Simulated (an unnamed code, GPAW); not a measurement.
# Cost against accuracy in the optics of PtI2 (model structure), part 2 of 2

How far do the settings move the optical read-outs of PtI2 (model structure)? The cell was made here by substitution or stacking, whether or not such a phase is known. The cell is first relaxed with the unnamed code.

GPAW 26.7.0; DFT, PBE, plane-wave PAW (GPAW data sets), scalar-relativistic, RPA, optical limit.

So far. Step 3 (Ground state): There are states at the Fermi level within the smearing, so the occupations stay smeared and the carriers get a Drude term.

## 9. Tetrahedron sum

Another way to do the sum over the zone.

Contents of df.py:

```python
from gpaw.response.df import DielectricFunction

df = DielectricFunction('full.gpw', frequencies={'type': 'nonlinear', 'domega0': 0.03, 'omega2': 8},
                        ecut=50,
                        eta=0.05,
                        nbands=57,
                        truncation='2D',
                        integrationmode='tetrahedron integration',
                        rate=0.03,
                        txt='df.txt')
for direction in ['x']:
    df.get_polarizability(xc='RPA', direction=direction, filename=f'df_{direction}.csv')
```

Run with:

```
$ OMP_NUM_THREADS=1 python df.py
```

Numbers of over 12 decimals in the logs are rounded to 6 here.

What it wrote:

```text
Using integrator: TetrahedronIntegrator
NonLinearFrequencyDescriptor(from 0.000 to 71.584 eV, 508 points)
Nonperiodic BCs:  [False False  True]
Using integrator: TetrahedronIntegrator
NonLinearFrequencyDescriptor(from 0.000 to 71.584 eV, 508 points)
Nonperiodic BCs:  [False False  True]
Using integrator: TetrahedronIntegrator

Calculating chi0 body with:
    Ground state adapter containing:
    Number of spins: 1
    Number of kpoints: 576
    Number of irreducible kpoints: 61
    Number of completely occupied states: 14
    Number of partially occupied states: 16

[...]
In total 12 allowed symmetries.

61 groups of equivalent kpoints. 89.409722% reduction.

Calculating drude chi0 with:
    Number of frequency points:508
    Plasma frequency decay rate: 0.03 eV

    Ground state adapter containing:
    Number of spins: 1
    Number of kpoints: 576
    Number of irreducible kpoints: 61
    Number of completely occupied states: 14
    Number of partially occupied states: 16

Symmetries of q_c:
    Direct symmetries (Uq -> q): 12
    Indirect symmetries (TUq -> q): 0
In total 12 allowed symmetries.

61 groups of equivalent kpoints. 89.409722% reduction.

Plasma frequency:
[[2.3 -0.j 0.  -0.j 0.  +0.j]
 [0.  +0.j 2.3 -0.j 0.  -0.j]
 [0.  +0.j 0.  +0.j 0.05+0.j]]
```

The tetrahedron sum gives smoother curves; where it departs from the point sum, at least one of the two isn't converged on this mesh.

The absorbance of the free sheet has structure finer than the step of the table below, so its rows give means over 1 eV, whole bins alone (the curve runs from 0.305 to 17.3 eV). Peaks (eV: height): base run 0.4: 16.5, 5.0: 16.3, 7.2: 9.46, 9.1: 10.2, 10.1: 10.6, 11.0: 10.3, 14.2: 6.76; tetrahedron sum 0.3: 17.7, 5.0: 16.8, 7.2: 9.00, 9.2: 10.9, 10.0: 11.1, 10.9: 9.79, 14.2: 6.91.

The runs together. Table of absorbance of the free sheet by photon energy; means over each step:

| photon energy (eV) | base run (%) | tetrahedron sum (%) |
| --- | --- | --- |
| 1 | 1.50 | 1.64 |
| 2 | 3.79 | 3.83 |
| 3 | 4.64 | 4.71 |
| 4 | 3.81 | 3.77 |
| 5 | 13.4 | 13.8 |
| 6 | 6.17 | 6.34 |
| 7 | 7.73 | 7.85 |
| 8 | 6.25 | 5.99 |
| 9 | 8.02 | 8.13 |
| 10 | 8.89 | 9.27 |
| 11 | 8.30 | 8.15 |
| 12 | 6.83 | 6.78 |
| 13 | 5.24 | 5.31 |
| 14 | 5.49 | 5.44 |
| 15 | 4.77 | 4.76 |
| 16 | 4.04 | 4.05 |

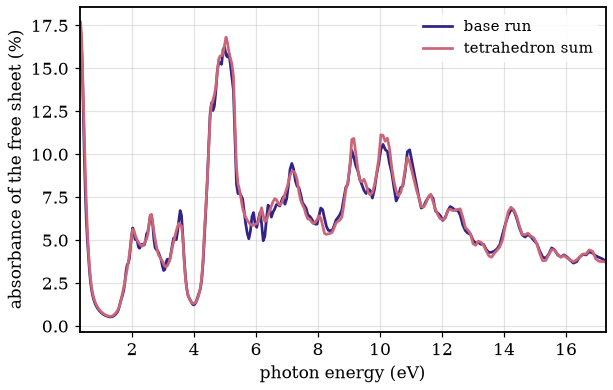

Absorbance of the free sheet, plotted against photon energy.

## 10. Carrier damping, 0.4 eV

The Drude term's damping is changed.

Changes to df.py since step 9:

```diff
@@ -7,4 +7,3 @@
                         truncation='2D',
-                        integrationmode='tetrahedron integration',
-                        rate=0.03,
+                        rate=0.4,
                         txt='df.txt')
```

Run with:

```
$ OMP_NUM_THREADS=1 python df.py
```

What it wrote:

```text
Using integrator: PointIntegrator
NonLinearFrequencyDescriptor(from 0.000 to 71.584 eV, 508 points)
Nonperiodic BCs:  [False False  True]
Using integrator: PointIntegrator
NonLinearFrequencyDescriptor(from 0.000 to 71.584 eV, 508 points)
Nonperiodic BCs:  [False False  True]
Using integrator: PointIntegrator

Calculating chi0 body with:
    Ground state adapter containing:
    Number of spins: 1
    Number of kpoints: 576
    Number of irreducible kpoints: 61
    Number of completely occupied states: 14
    Number of partially occupied states: 16

[...]
Integral kind: spectral function wings

Calculating drude chi0 with:
    Number of frequency points:508
    Plasma frequency decay rate: 0.4 eV

    Ground state adapter containing:
    Number of spins: 1
    Number of kpoints: 576
    Number of irreducible kpoints: 61
    Number of completely occupied states: 14
    Number of partially occupied states: 16

Symmetries of q_c:
    Direct symmetries (Uq -> q): 12
    Indirect symmetries (TUq -> q): 0
In total 12 allowed symmetries.

61 groups of equivalent kpoints. 89.409722% reduction.

Integral kind: intraband
Plasma frequency:
[[2.21+0.j 0.  +0.j 0.  +0.j]
 [0.  +0.j 2.21+0.j 0.  -0.j]
 [0.  +0.j 0.  -0.j 0.05+0.j]]
```

The runs together. Absorbance of the free sheet against photon energy; read off at these points:

| photon energy (eV) | base run (%) | carrier damping, 0.4 eV (%) |
| --- | --- | --- |
| 0.4 | 14.6 | - |
| 1.0 | 0.784 | - |
| 2.0 | 5.46 | 6.18 |
| 3.0 | 3.35 | 3.70 |
| 4.0 | 1.25 | 1.46 |
| 5.0 | 16.1 | 16.2 |
| 6.0 | 5.81 | 5.90 |
| 7.0 | 7.60 | 7.66 |
| 8.0 | 6.19 | 6.24 |
| 9.0 | 8.89 | 8.92 |
| 10.0 | 9.97 | 10.0 |
| 11.0 | 9.84 | 9.87 |
| 12.0 | 6.23 | 6.25 |
| 13.0 | 4.99 | 5.01 |
| 14.0 | 5.66 | 5.68 |
| 15.0 | 4.91 | 4.93 |
| 16.0 | 4.06 | 4.07 |
| 17.0 | 4.05 | 4.06 |

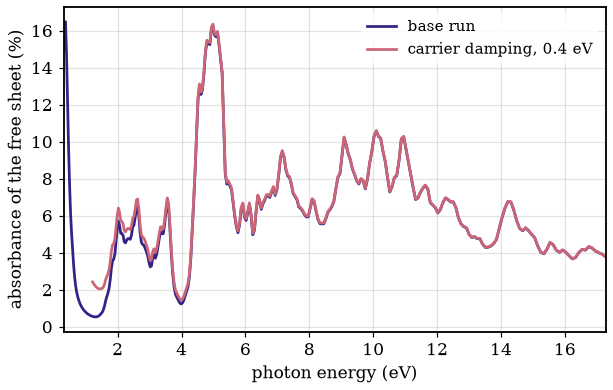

Absorbance of the free sheet against photon energy.

The most distinct maxima of the absorbance of the free sheet (base run) lie at 0.37, 4.98, 9.09, 10.10 and 10.95 eV, the highest at 0.367 eV.

## 11. What came out

The carriers' damping of 0.03 eV is typed, not computed; it shapes the response at the lowest energies. The run has no spin polarisation; magnetic order or correlation, untested here, could change the spectrum. Spin-orbit coupling is left out although heavy atoms are present. The curves end at 17 eV, about where the summed bands run out. GPAW gives the polarisability directly, with the Coulomb interaction cut off across the sheet. In this version of GPAW the matrix elements of the optical limit are incomplete, which can lower ε − 1 by up to a tenth where first-row anions or d states rule, and shift it by more in d metals. GPAW's carrier term has the form −ωp²/(ω + i·rate)², which damps like twice the rate and fails at low energy, so the curves leave the lowest energies out. In the base run the sum runs over mesh points 0.07 Å⁻¹ apart with no interpolation, so peaks are partly noise of the mesh, and the Drude plasma energy, a sum over the Fermi surface, isn't converged.

[Machine, clock and banner lines and Python warnings are left out of the logs.]

[Logs are printed without paths, hosts, clocks, repeated set-up lines and the standing remarks that a program may print on its own settings, such as how far it seeks lower states.]

[Hosts, paths, dates, database ids (printed as entryN), source tags and the programs' standing remarks are cut or masked in the printed files.]
